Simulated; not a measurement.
## MgF2 (P4_2/mnm): B_Mg, q = +1

Wanted: the geometry of B_Mg at charge +1 in MgF2 (P4_2/mnm), and the states that it brings. We take a cell of 72 host atoms with 1 Mg taken out and 1 B put in.

Program: an electronic-structure code. Level of theory: plane-wave PAW DFT, PBEsol; relaxation and single points of a defect supercell at fixed charge in a uniform background. Results are calculated unless marked as measured.

### 1. The starting structure

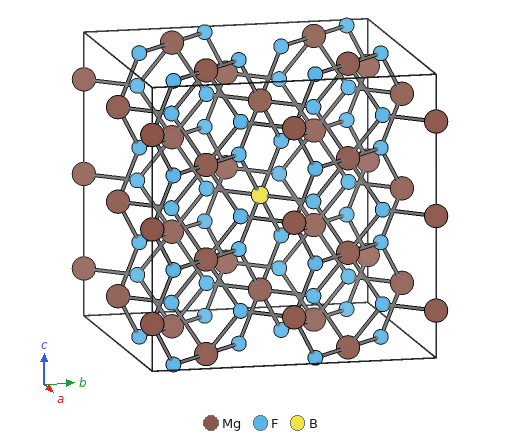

Start, viewed slightly off an axis; magnesium brown, fluorine blue, boron yellow. Some periodic images of atoms are drawn too.

The cell holds 72 atoms: 23 Mg, 48 F and 1 B. Its edges and angles: a = 9.279 Å, b = 9.279 Å, c = 9.191 Å, α = 90.0°, β = 90.0°, γ = 90.0°. It derives from MgF2 (space group P4_2/mnm). Nearest the centre at fractional (0.500, 0.500, 0.667): B68 at 0.00 Å, F15 at 1.99 Å, F71 at 1.99 Å, F28 at 2.00 Å, F54 at 2.00 Å, F34 at 2.00 Å, F48 at 2.00 Å, Mg62 at 3.06 Å. The cell carries charge +1.

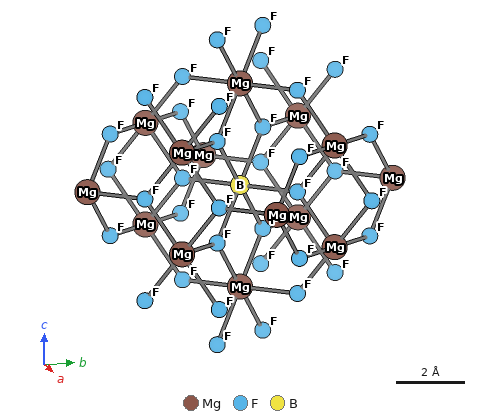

The atoms within 5 Å of the centre.

Coordinates:

```xyz
72
Lattice="9.2787 0.0000 0.0000 0.0000 9.2787 0.0000 0.0000 0.0000 9.1909" Properties=species:S:1:pos:R:3 pbc="T T T"
Mg    2.3197    2.3197    1.5318
Mg    0.0000    0.0000    0.0000
F     3.2315    3.2315    0.0000
F     3.7276    0.9118    1.5318
F     1.4079    1.4079    0.0000
F     0.9118    3.7276    1.5318
Mg    2.3197    2.3197    4.5955
Mg    0.0000    0.0000    3.0636
F     3.2315    3.2315    3.0636
F     3.7276    0.9118    4.5955
F     1.4079    1.4079    3.0636
F     0.9118    3.7276    4.5955
Mg    2.3197    2.3197    7.6591
Mg    0.0000    0.0000    6.1273
F     3.2315    3.2315    6.1273
F     3.7276    0.9118    7.6591
F     1.4079    1.4079    6.1273
F     0.9118    3.7276    7.6591
Mg    2.3197    6.9591    1.5318
Mg    0.0000    4.6394    0.0000
F     3.2315    7.8709    0.0000
F     3.7276    5.5512    1.5318
F     1.4079    6.0472    0.0000
F     0.9118    8.3669    1.5318
Mg    2.3197    6.9591    4.5955
Mg    0.0000    4.6394    3.0636
F     3.2315    7.8709    3.0636
F     3.7276    5.5512    4.5955
F     1.4079    6.0472    3.0636
F     0.9118    8.3669    4.5955
Mg    2.3197    6.9591    7.6591
Mg    0.0000    4.6394    6.1273
F     3.2315    7.8709    6.1273
F     3.7276    5.5512    7.6591
F     1.4079    6.0472    6.1273
F     0.9118    8.3669    7.6591
Mg    6.9591    2.3197    1.5318
Mg    4.6394    0.0000    0.0000
F     7.8709    3.2315    0.0000
F     8.3669    0.9118    1.5318
F     6.0472    1.4079    0.0000
F     5.5512    3.7276    1.5318
Mg    6.9591    2.3197    4.5955
Mg    4.6394    0.0000    3.0636
F     7.8709    3.2315    3.0636
F     8.3669    0.9118    4.5955
F     6.0472    1.4079    3.0636
F     5.5512    3.7276    4.5955
Mg    6.9591    2.3197    7.6591
Mg    4.6394    0.0000    6.1273
F     7.8709    3.2315    6.1273
F     8.3669    0.9118    7.6591
F     6.0472    1.4079    6.1273
F     5.5512    3.7276    7.6591
Mg    6.9591    6.9591    1.5318
Mg    4.6394    4.6394    0.0000
F     7.8709    7.8709    0.0000
F     8.3669    5.5512    1.5318
F     6.0472    6.0472    0.0000
F     5.5512    8.3669    1.5318
Mg    6.9591    6.9591    4.5955
Mg    4.6394    4.6394    3.0636
F     7.8709    7.8709    3.0636
F     8.3669    5.5512    4.5955
F     6.0472    6.0472    3.0636
F     5.5512    8.3669    4.5955
Mg    6.9591    6.9591    7.6591
B     4.6394    4.6394    6.1273
F     7.8709    7.8709    6.1273
F     8.3669    5.5512    7.6591
F     6.0472    6.0472    6.1273
F     5.5512    8.3669    7.6591
```

Screening for the image-charge correction: ε∞ = (2.03, 2.03, 2.06), ε0 = (5.73, 5.73, 4.84), from a response run on this crystal (DFPT, PBEsol) at that run's own cell.

The cell's shortest repeat is 9.2 Å.

### 2. Relaxing the atoms, PBEsol

Random displacements of about 0.05 Å break the site symmetry at the start, so that the relaxation can reach a distorted minimum if there is one. Forces are taken at one point at (¼, ¼, ¼). The cell holds 1 electron fewer than the neutral one, with a uniform background that keeps it neutral on the whole.

qp1.relax/input.yaml reads:

```yaml
crystal:
  lattice:
    - [4.63936861, 0.0, 0.0]
    - [0.0, 4.63936861, 0.0]
    - [0.0, 0.0, 3.06364118]
  atoms:
    - { symbol: Mg, position: [0.5, 0.5, 0.5] }
    - { symbol: Mg, position: [0.0, 0.0, 0.0] }
    - { symbol: F, position: [0.69653738, 0.69653738, 0.0] }
    - { symbol: F, position: [0.80346262, 0.19653738, 0.5] }
    - { symbol: F, position: [0.30346262, 0.30346262, 0.0] }
    - { symbol: F, position: [0.19653738, 0.80346262, 0.5] }
  supercell: [2, 2, 3]
  defects: [{ substitution: { at: 67, symbol: B } }]
total_charge: 1
basis:
  ecutwfc: 420
  xc_grid: 2
hamiltonian:
  xc: pbesol
  pseudopotentials: { kind: paw, paw: { folder: soft_1 }, xc_functional: pbe }
kpoints:
  mp_grid: { grid: [1, 1, 1], shift: [0.25, 0.25, 0.25] }
scf:
  occupations: { method: fixed }
  max_iter: 100
output:
  forces: true
  charged_corrections: { epsilon: [2.03, 2.03, 2.06], static_epsilon: [5.73, 5.73, 4.84] }
relax:
  f_tol: 0.02
  max_steps: 80
  random_displacement: { amplitude: 0.05, seed: 4198 }
checkpoint:
  write: "../qp1.relax.run"
  compress: false
  write_wavefunctions: true
  write_every: 100000
```

Run with:

```sh
$ dft run input.yaml --threads 4 --pin off --max-ram 7536MiB --backend cpu --events-out ev --progress --plain --runs-dir out
```

Numbers of over 12 decimals in the logs are rounded to 6 here.

Log:

```text
[... repeated set-up lines and file paths are left out, and long positions are rounded to six places ...]
Engine: dft, aarch64-unknown-linux-gnu
Pseudopotentials: kind: paw
Pseudopotential: Mg, paw, valence charge 10, recommended cutoff 420 eV (normal), soft_1/Mg.paw
Pseudopotential: F, paw, valence charge 7, recommended cutoff 420 eV (normal), soft_1/F.paw
Pseudopotential: B, paw, valence charge 3, recommended cutoff 420 eV (normal), soft_1/B.paw
Functional definition: PBEsol
  exchange = pbesol_x
  correlation = pbesol_c
Crystal: 72 atoms, lattice volume = 791.292 Å³
Basis set: ecut = 420 eV, 15483 PW (Γ), exchange–correlation on 128×128×128 points (8 copies of the dense FFT grid, shifted against one another)
Bands: 356, of which v1, the nominal top of the filled ones, is band 284 counted from 1 (283 counted from 0)
Symmetry: 1 space group operations
k-points: 1
Non-local potential: Mg, projectors of the file, l = 0: 3, l = 1: 2, l = 2: 1
Non-local potential: F, projectors of the file, l = 0: 2, l = 1: 2, l = 2: 1
Non-local potential: B, projectors of the file, l = 0: 2, l = 1: 2, l = 2: 1
PAW form: soft (Blöchl's): semilocal exchange-correlation on the pseudo side does not see the compensation charge
PAW frozen core: Mg, regenerated for the run's functional, and the local potential with it (the file was generated under x = pbe(κ = 0.804, μ = 0.219515), c = pbe(β = 0.066725))
PAW frozen core: F, regenerated for the run's functional, and the local potential with it (the file was generated under x = pbe(κ = 0.804, μ = 0.219515), c = pbe(β = 0.066725))
PAW frozen core: B, regenerated for the run's functional, and the local potential with it (the file was generated under x = pbe(κ = 0.804, μ = 0.219515), c = pbe(β = 0.066725))
PAW one-centre angular grid: Mg, 110 points (default); XC on 64 Gauss nodes
PAW one-centre angular grid: F, 110 points (default); XC on 64 Gauss nodes
PAW one-centre angular grid: B, 110 points (default); XC on 64 Gauss nodes
Initial density: superposition of atomic densities (chi_scale 0.1, normalization cell, long waves kept (reshape's long-wave potential 0.42 eV rms))
Initial wavefunctions: pseudopotential atomic-orbital guess
Functional: x = pbesol(κ = 0.804, μ = 0.123457), c = pbesol(β = 0.046)
SCF iter   1: F=—  HF=-82697.699248 eV  |F-HF|=—  |Δ(HF+E_count)|=         —  Δρ=1.16e-1  dr2=8.52e1  ethr=3.10e-3  ⟨swp⟩=5.0  Hψ=1052  notcnv=0  defer=70
preconditioner: auto → Resta (q_TF=auto, 2.582 Å⁻¹)  ε∞=3.0  [insulator: Δε(μ)=4.728 eV  Ē_g=18.219 eV  n_scr=250 (ndim 8)  ℏωp=25.9 eV  f_vac=0.005  ε∞_Penn≈3.0]
SCF iter   2: F=—  HF=-82671.876532 eV  |F-HF|=—  |Δ(HF+E_count)|=    2.58e1  Δρ=4.98e-2  dr2=2.03e1  ethr=3.10e-3  ⟨swp⟩=3.0  Hψ=650  notcnv=0  defer=70
SCF iter   3: F=—  HF=-82667.140264 eV  |F-HF|=—  |Δ(HF+E_count)|=    4.74e0  Δρ=2.23e-2  dr2=3.71e0  ethr=3.10e-3  ⟨swp⟩=3.0  Hψ=625  notcnv=0  defer=69
SCF iter   4: F=—  HF=-82666.141796 eV  |F-HF|=—  |Δ(HF+E_count)|=   9.98e-1  Δρ=7.42e-3  dr2=4.16e-1  ethr=6.53e-4  ⟨swp⟩=3.0  Hψ=576  notcnv=0  defer=69
SCF iter   5: F=—  HF=-82666.082255 eV  |F-HF|=—  |Δ(HF+E_count)|=   5.95e-2  Δρ=3.33e-3  dr2=7.21e-2  ethr=7.32e-5  ⟨swp⟩=3.0  Hψ=576  notcnv=0  defer=70
SCF iter   6: F=—  HF=-82666.079223 eV  |F-HF|=—  |Δ(HF+E_count)|=   3.03e-3  Δρ=1.19e-3  dr2=7.45e-3  ethr=1.27e-5  ⟨swp⟩=3.0  Hψ=484  notcnv=0  defer=70
SCF iter   7: F=—  HF=-82666.086036 eV  |F-HF|=—  |Δ(HF+E_count)|=   6.81e-3  Δρ=4.69e-4  dr2=1.19e-3  ethr=1.31e-6  ⟨swp⟩=2.0  Hψ=482  notcnv=0  defer=70
SCF iter   8: F=—  HF=-82666.086057 eV  |F-HF|=—  |Δ(HF+E_count)|=   2.02e-5  Δρ=1.48e-4  dr2=1.10e-4  ethr=2.09e-7  ⟨swp⟩=2.0  Hψ=482  notcnv=0  defer=70
SCF iter   9: F=—  HF=-82666.086163 eV  |F-HF|=—  |Δ(HF+E_count)|=   1.07e-4  Δρ=4.46e-5  dr2=1.04e-5  ethr=1.93e-8  ⟨swp⟩=2.0  Hψ=472  notcnv=0  defer=70
SCF iter  10: F=-82666.086169 eV  HF=-82666.086171 eV  |F-HF|=1.92e-6  |Δ(HF+E_count)|=   7.56e-6  Δρ=2.98e-5  dr2=4.43e-6  ethr=1.76e-9  ⟨swp⟩=4.0  Hψ=990  notcnv=0
SCF 1 converged in 10 iterations: F = -82666.086169 eV  dr2 = 4.43e-6
  greatest PAW one-centre occupation: 1.000 electrons in one spin orbital (limit 2), on the Mg atom at site 43 (counted from 0), in its partial waves of l = 0
relax step   1: F+E_penalty+E_count = -82666.08616914 eV  Δ(F+E_penalty+E_count) = +0.000e0 eV  max|allowed force component| = 2.788e0 eV/Å  Δτ_max = 0.0000 Å  (10 SCF iters, dr2 threshold 1.00e-5 eV, accepted)
[... the SCF cycles and remarks between the steps are left out from here to the last step ...]
relax step   2: F+E_penalty+E_count = -82669.27567047 eV  Δ(F+E_penalty+E_count) = -3.190e0 eV  max|allowed force component| = 2.116e0 eV/Å  Δτ_max = 0.1977 Å  (6 SCF iters, dr2 threshold 1.00e-4 eV, accepted)
relax step   3: F+E_penalty+E_count = -82671.08186758 eV  Δ(F+E_penalty+E_count) = -1.806e0 eV  max|allowed force component| = 3.484e-1 eV/Å  Δτ_max = 0.1974 Å  (6 SCF iters, dr2 threshold 1.00e-4 eV, accepted)
relax step   4: F+E_penalty+E_count = -82671.02561324 eV  Δ(F+E_penalty+E_count) = +5.625e-2 eV  max|allowed force component| = 7.205e-1 eV/Å  Δτ_max = 0.2000 Å  (7 SCF iters, dr2 threshold 7.59e-6 eV, rejected (line search))
relax step   5: F+E_penalty+E_count = -82671.27953081 eV  Δ(F+E_penalty+E_count) = -1.977e-1 eV  max|allowed force component| = 2.704e-1 eV/Å  Δτ_max = 0.1000 Å  (8 SCF iters, accepted)
relax step   6: F+E_penalty+E_count = -82671.39357095 eV  Δ(F+E_penalty+E_count) = -1.140e-1 eV  max|allowed force component| = 3.302e-1 eV/Å  Δτ_max = 0.1000 Å  (6 SCF iters, dr2 threshold 4.57e-6 eV, accepted)
relax step   7: F+E_penalty+E_count = -82671.47641388 eV  Δ(F+E_penalty+E_count) = -8.284e-2 eV  max|allowed force component| = 3.773e-1 eV/Å  Δτ_max = 0.1460 Å  (5 SCF iters, dr2 threshold 6.56e-5 eV, accepted)
relax step   8: F+E_penalty+E_count = -82671.69719925 eV  Δ(F+E_penalty+E_count) = -2.208e-1 eV  max|allowed force component| = 9.612e-1 eV/Å  Δτ_max = 0.2000 Å  (6 SCF iters, dr2 threshold 1.00e-4 eV, accepted)
relax step   9: F+E_penalty+E_count = -82671.96729263 eV  Δ(F+E_penalty+E_count) = -2.701e-1 eV  max|allowed force component| = 1.440e0 eV/Å  Δτ_max = 0.1971 Å  (5 SCF iters, dr2 threshold 1.00e-4 eV, accepted)
relax step  10: F+E_penalty+E_count = -82672.29228818 eV  Δ(F+E_penalty+E_count) = -3.250e-1 eV  max|allowed force component| = 6.534e-1 eV/Å  Δτ_max = 0.2000 Å  (5 SCF iters, dr2 threshold 1.00e-4 eV, accepted)
relax step  11: F+E_penalty+E_count = -82672.36899371 eV  Δ(F+E_penalty+E_count) = -7.671e-2 eV  max|allowed force component| = 2.516e-1 eV/Å  Δτ_max = 0.1169 Å  (5 SCF iters, dr2 threshold 8.78e-5 eV, accepted)
relax step  12: F+E_penalty+E_count = -82672.30233412 eV  Δ(F+E_penalty+E_count) = +6.666e-2 eV  max|allowed force component| = 3.694e-1 eV/Å  Δτ_max = 0.0799 Å  (6 SCF iters, dr2 threshold 9.39e-6 eV, rejected (line search))
relax step  13: F+E_penalty+E_count = -82672.37838626 eV  Δ(F+E_penalty+E_count) = -9.393e-3 eV  max|allowed force component| = 7.027e-2 eV/Å  Δτ_max = 0.0400 Å  (8 SCF iters, accepted)
SCF iter   1: F=—  HF=-82672.376816 eV  |F-HF|=—  |Δ(HF+E_count)|=         —  Δρ=4.25e-4  dr2=4.51e-4  ethr=1.19e-6  ⟨swp⟩=5.0  Hψ=677  notcnv=0  defer=70
SCF iter   2: F=—  HF=-82672.376767 eV  |F-HF|=—  |Δ(HF+E_count)|=   4.90e-5  Δρ=2.18e-4  dr2=1.26e-4  ethr=7.94e-8  ⟨swp⟩=2.0  Hψ=499  notcnv=0  defer=68
SCF iter   3: F=—  HF=-82672.376755 eV  |F-HF|=—  |Δ(HF+E_count)|=   1.29e-5  Δρ=4.26e-5  dr2=7.66e-6  ethr=2.22e-8  ⟨swp⟩=2.0  Hψ=548  notcnv=0  defer=68
SCF iter   4: F=—  HF=-82672.378740 eV  |F-HF|=—  |Δ(HF+E_count)|=   1.99e-3  Δρ=1.01e-5  dr2=4.46e-7  ethr=1.35e-9  ⟨swp⟩=3.0  Hψ=552  notcnv=0  defer=68
SCF iter   5: F=-82672.378740 eV  HF=-82672.378740 eV  |F-HF|=1.02e-10  |Δ(HF+E_count)|=   1.96e-7  Δρ=2.79e-6  dr2=4.96e-8  ethr=1.76e-11  ⟨swp⟩=4.0  Hψ=1126  notcnv=0
SCF 14 converged in 5 iterations: F = -82672.378740 eV  dr2 = 4.96e-8
relax step  14: F+E_penalty+E_count = -82672.37873994 eV  Δ(F+E_penalty+E_count) = -3.537e-4 eV  max|allowed force component| = 1.137e-2 eV/Å  Δτ_max = 0.0057 Å  (5 SCF iters, accepted)
NSCF: frozen V_eff on 1 k-points
the band table was solved once a step of the walk had ended and its energy, with any forces and stress, was formed, with the checks that follow a solve (1507 applications of the Hamiltonian). They found nothing against the state; [...]
SCF converged after 5 iterations
Free energy (F): -82672.378740 eV
Harris-Foulkes:  -82672.378740 eV  (|F-HF|=1.02e-10)
Internal energy: -82672.378740 eV  (E = F + TS)
E sigma→0 (E₀):  -82672.378740 eV
Fermi energy:    2.756028 eV
--- Per-component energies (eV) ---
  E_band       = -9638.005430
  E_kinetic    = 11213.660427
  E_local      = -65411.028931  (includes V_loc(G=0)·N_el)
  E_nonlocal   = 8698.926523
  E_hartree    = 22943.201685
  E_xc         = -4302.789099
  E_vxc        = -5553.708347  (∫ρ·V_xc dr)
  E_paw        = -16259.492437  (= ΣΔE_a)
  E_vpaw       = -4472.298177  (= ΣTr[D̂ρ^β])
  E_aug_tail   = 0.029831  (compensation charges beyond the density's cutoff)
  E_ewald      = -39558.292531
  E_core_change = 3.405792  (= ΣΔE_core)
  E_smearing   = -0.000000  (= −TS)
  E_closure    = 0.000000  (closes the sum)
  E_deformation_potential = 12.697122  (in the stress; not in F)
  Σ components = -82672.378740   (vs F -82672.378740, Δ=0.00e0)
--- Forces (eV/Å), atoms counted from 1 ---
  atom   1  Mg    -0.00015747    -0.00008465    -0.00147148
  atom   2  Mg     0.00014945    -0.00027775     0.00041529
  [... 12 atoms left out ...]
  atom  15  F      0.00098644    -0.00071965    -0.00083777
  [... 12 atoms left out ...]
  atom  28  F     -0.00410694     0.00102108    -0.00598567
  [... 5 atoms left out ...]
  atom  34  F     -0.00518197     0.00256334     0.00131844
  atom  35  F     -0.00079501     0.00046062     0.00021591
  [... 12 atoms left out ...]
  atom  48  F     -0.00030975    -0.00143347    -0.00049680
  [... 5 atoms left out ...]
  atom  54  F     -0.00190917    -0.00028290    -0.00077913
  [... 1 atom left out ...]
  atom  56  Mg     0.00059929     0.00060814    -0.00203735
  [... 5 atoms left out ...]
  atom  62  Mg    -0.00090463     0.00124960    -0.00220311
  [... 5 atoms left out ...]
  atom  68  B      0.01040228    -0.00482247     0.01136413
  [... 2 atoms left out ...]
  atom  71  F     -0.00296235    -0.00286003    -0.00256207
  [... 1 atom left out ...]
  max |Σ_I F_I| component: 1.22e-4 eV/Å
--- Charged-cell corrections in eV (Makov–Payne, q = +1.000 e, ε = [5.730, 5.730, 4.840]) ---
  F (periodic)     = -82672.378740  (uncorrected; the corrections below are reported, never added to it)
  E_corr1          = +0.406973  (monopole, q²α_M/2ε̄L, of the cell on which ε is isotropic)
  F Makov-Payne    = -82671.971767  (F + E_corr1; no measured alignment; for a localised charge, not one spread in a band: unchecked)
  no potential alignment in this run, which stands beside a crystal: run the host's input off dft write-host-input, and read the two finished runs by dft place-levels (neither reads a slab, a wire or a sheet, whose cell leaves a vacuum)
--- Band table (eV) ---
  k-point 0: bands = ["-69.1674", "-68.7217", "-68.6169", "-68.6054", [... 348 left out ...] "17.6519", "17.6726", "17.7196", "17.7646"]
--- Relaxed structure (14 steps of the walk, 12 accepted, 0 SCFs on fresh bases) ---
  F+E_penalty+E_count = -82672.37873994 eV   max|allowed force component| = 1.137e-2 eV/Å
  atoms:
    - { symbol: Mg, position: [0.251850, 0.251184, 0.166798] }
    - { symbol: Mg, position: [0.005706, -0.001679, 0.002658] }
    [... 12 atoms left out ...]
    - { symbol: F, position: [0.333918, 0.337436, 0.668689] }
    [... 12 atoms left out ...]
    - { symbol: F, position: [0.434379, 0.570446, 0.575394] }
    [... 5 atoms left out ...]
    - { symbol: F, position: [0.423252, 0.618490, 0.820700] }
    - { symbol: F, position: [0.154830, 0.650047, 0.667746] }
    [... 12 atoms left out ...]
    - { symbol: F, position: [0.617583, 0.398243, 0.481992] }
    [... 5 atoms left out ...]
    - { symbol: F, position: [0.567958, 0.437684, 0.767945] }
    [... 1 atom left out ...]
    - { symbol: Mg, position: [0.497456, 0.501238, 0.007313] }
    [... 5 atoms left out ...]
    - { symbol: Mg, position: [0.511930, 0.485995, 0.334368] }
    [... 5 atoms left out ...]
    - { symbol: B, position: [0.513219, 0.562477, 0.702582] }
    [... 2 atoms left out ...]
    - { symbol: F, position: [0.634858, 0.656568, 0.682256] }
    [... 1 atom left out ...]
```

Run time: 3 min. Hardware: 4 threads of Arm Neoverse V1, shared host; peak memory 1.8 GiB.

Relaxation path:

```
step  energy less that of the first step (eV)  largest force component (eV/Å)
   1                                   0.0000                          2.7884
   2                                  -3.1895                          2.1160
   3                                  -4.9957                          0.3484
   4                                  -4.9394                          0.7205
   5                                  -5.1934                          0.2704
   6                                  -5.3074                          0.3302
   7                                  -5.3902                          0.3773
   8                                  -5.6110                          0.9612
   9                                  -5.8811                          1.4404
  10                                  -6.2061                          0.6534
  11                                  -6.2828                          0.2516
  12                                  -6.2162                          0.3694
  13                                  -6.2922                          0.0703
  14                                  -6.2926                          0.0114
```

Relaxation steps 4, 12 were tried and not accepted.

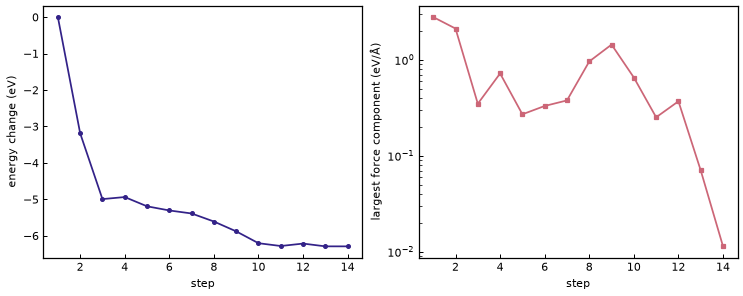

Energy and largest force along the relaxation.

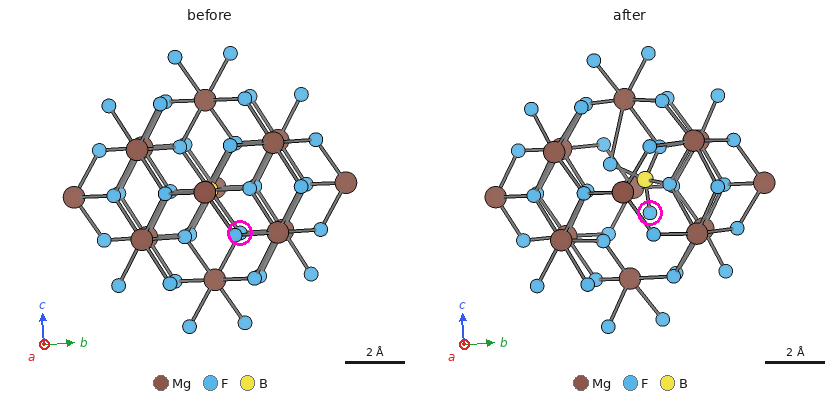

Before and after: the atoms that start within 5 Å of the centre. F28, which moves most, is ringed if it is among them.

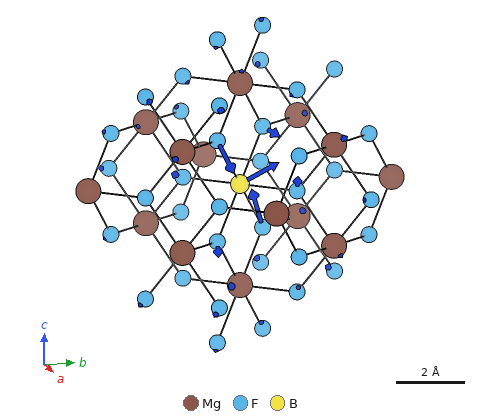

Displacements in the relaxation from the typed sites near the centre, exaggerated, the mean shift taken out; the longest in the cell stands for 0.80 Å.

The atoms that moved most (Å, from the sites as typed, ahead of the random displacement, the mean shift of all atoms taken out):

```
atom      dx      dy      dz  length
 F28   0.297  -0.253   0.694   0.796
 F54  -0.287   0.338  -0.600   0.747
 B68   0.117   0.585   0.331   0.682
 F34   0.194   0.192  -0.115   0.297
 F48   0.173  -0.028  -0.165   0.241
 F71  -0.162   0.050   0.144   0.223
 F15  -0.139  -0.096   0.019   0.170
Mg62   0.105  -0.125   0.010   0.164
```

The largest force component ends at 0.0114 eV/Å, within the tolerance of 0.02 eV/Å. The energy fell by 6.29 eV, counted from the randomly displaced start.

Neighbours of B68 at the end:

```
atom  distance (Å)
 F28         1.381
 F54         1.400
 F71         1.439
 F34         1.465
 F15         2.688
 F48         2.715
Mg56         2.862
 F33         3.080
 F59         3.090
```

Among the atoms that came to bonding distance: F28–B68 1.38 Å (from 2.00); F34–B68 1.46 Å (from 2.00); F54–B68 1.40 Å (from 2.00).

(Part 1 of 2 ends here.)

[Logs are printed without paths, hosts, clocks, repeated set-up lines and the standing remarks that a program may print on its own settings, such as how far it seeks lower states.]

[Hosts, paths, dates, database ids (printed as entryN), source tags and the programs' standing remarks are cut or masked in the printed files.]

[A defect's name tells the site on which it was built; relaxed atoms can leave that site.]

[For some hosts the program warned that the k-mesh of the response run may be too coarse for force constants and the static dielectric constant; such warnings are not shown here.]
